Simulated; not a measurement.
# Single-point calculation of CH5BSi2

CH5BSi2, computed with RHF-CCSD(T), frozen core/def2-TZVPP.

The geometry is a minimum found at another level. The geometry comes from this level: PBE0-D4/def2-TZVP.

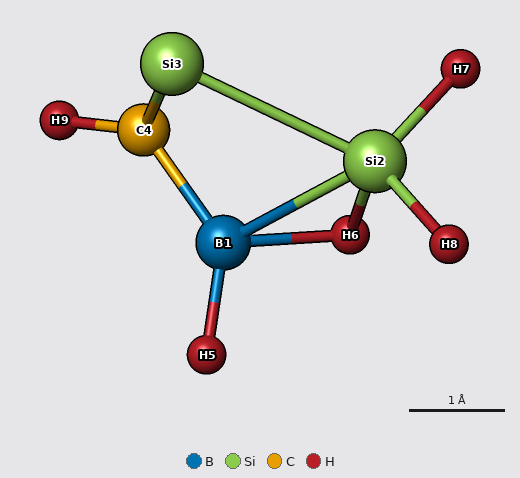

*The structure as given in the input (ball-and-stick view, seen at a tilt; atoms are numbered from 1 in the order of the input).*

Bond lengths as drawn: B–C 1.49 Å, B–H 1.20 to 1.38 Å, B–Si 2.11 Å, C–H 1.08 Å, C–Si 1.78 Å, H–Si 1.48 to 1.63 Å and Si–Si 2.38 Å.

## Input
```yaml
crystal:
  periodic: [false, false, false]
  atoms:
    - {symbol: B, position_ang: [-0.803386, 0.368396, 0.197271]}
    - {symbol: Si, position_ang: [0.660476, -0.588029, -0.980699]}
    - {symbol: Si, position_ang: [0.557616, -1.179023, 1.321823]}
    - {symbol: C, position_ang: [-0.137021, 0.445357, 1.523561]}
    - {symbol: H, position_ang: [-1.930477, 0.392271, -0.200781]}
    - {symbol: H, position_ang: [-0.092868, 0.855289, -0.877929]}
    - {symbol: H, position_ang: [1.965600, 0.074011, -1.218073]}
    - {symbol: H, position_ang: [0.219438, -1.299660, -2.208224]}
    - {symbol: H, position_ang: [-0.439379, 0.931387, 2.443033]}
basis:
  gaussian: {orbitals: def2-TZVPP}
correlation: {method: ccsd_t}
```

Launch command:
```bash
dft run in.yaml --threads 2 --pin off --events-out ev --progress --plain --max-ram 4352MiB
```

## The program's output
```
Functional definition: HF
  name "HF"
  cite "Fock, Z. Phys. 61, 126 (1930) doi:10.1007/BF01340294"
  parent pbe
  exchange = exact_x
  correlation = 0
1250 factors; integrals over basis functions are off by at most 1.1e-3 eV
mean field evaluation 1: about -17498.3684 eV, gradient 3.9e1 eV
mean field evaluation 2: about -17498.6617 eV, gradient 3.9e1 eV
mean field evaluation 4: about -17503.4708 eV, gradient 4.5e0 eV
mean field evaluation 8: about -17503.6068 eV, gradient 4.7e-1 eV
mean field evaluation 16: about -17503.6110 eV, gradient 3.4e-6 eV
mean field evaluation 32: about -17496.6541 eV, gradient 1.7e1 eV
mean field -17503.61099483 eV, -643.2458396864 hartree, gradient 3.4e-6 eV, S^2 0.000000; 1 other end points of the search recorded, 0 dependent functions left out; unrestricted orbitals would lower it
12 core orbitals not correlated: weight in the atoms' cores, before any rotation towards them, 1.000 or more for the frozen orbitals, at most 0.000 for the correlated occupied ones
reference -17503.61099483 eV, -643.2458396864 hartree; 10, 10 occupied and 194, 194 virtual orbitals, 1250 factors
second order -14.13110415 eV of doubles, -0.00000000 eV of singles
cycle   1  -14.61590501 eV  change   -4.8e-1 eV  update   1.1e-1
cycle   2  -15.10568070 eV  change   -4.9e-1 eV  update   3.7e-2
cycle   3  -15.22131353 eV  change   -1.2e-1 eV  update   2.1e-2
cycle   4  -15.21067330 eV  change    1.1e-2 eV  update   7.0e-3
cycle   5  -15.21063648 eV  change    3.7e-5 eV  update   4.2e-3
cycle   6  -15.21081541 eV  change   -1.8e-4 eV  update   1.7e-3
cycle   7  -15.21072793 eV  change    8.7e-5 eV  update   6.8e-4
cycle   8  -15.21102909 eV  change   -3.0e-4 eV  update   2.9e-4
cycle   9  -15.21103884 eV  change   -9.8e-6 eV  update   1.0e-4
cycle  10  -15.21096794 eV  change    7.1e-5 eV  update   5.0e-5
cycle  11  -15.21099877 eV  change   -3.1e-5 eV  update   2.1e-5
cycle  12  -15.21100222 eV  change   -3.4e-6 eV  update   8.8e-6
```

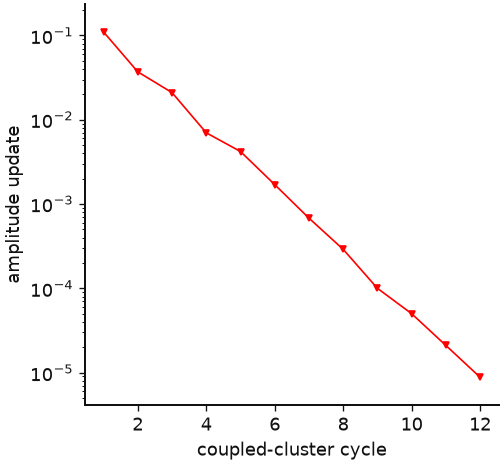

*Convergence of the coupled-cluster equations: amplitude update against the coupled-cluster cycle.*

The residual falls at every step.

```
perturbative correction -0.86895770 eV, -0.0319336064 hartree
Total energy: -17519.69095475 eV, -643.8367673139 hartree
```

## Key numbers

```tsv
quantity	value
outcome	converged
total energy	−17519.6910 eV
mean-field energy	−17503.6110 eV
CCSD correlation	−15.2110 eV
(T) correction	−0.8690 eV
T1 diagnostic	0.019
SCF solution under orbital rotations	stable within restricted orbitals
hardware	2 threads of Arm Neoverse V2, 95 GiB of memory available, shared host
wall time	74 s (CPU time 2.4 min)
peak memory	2.9 GiB
```
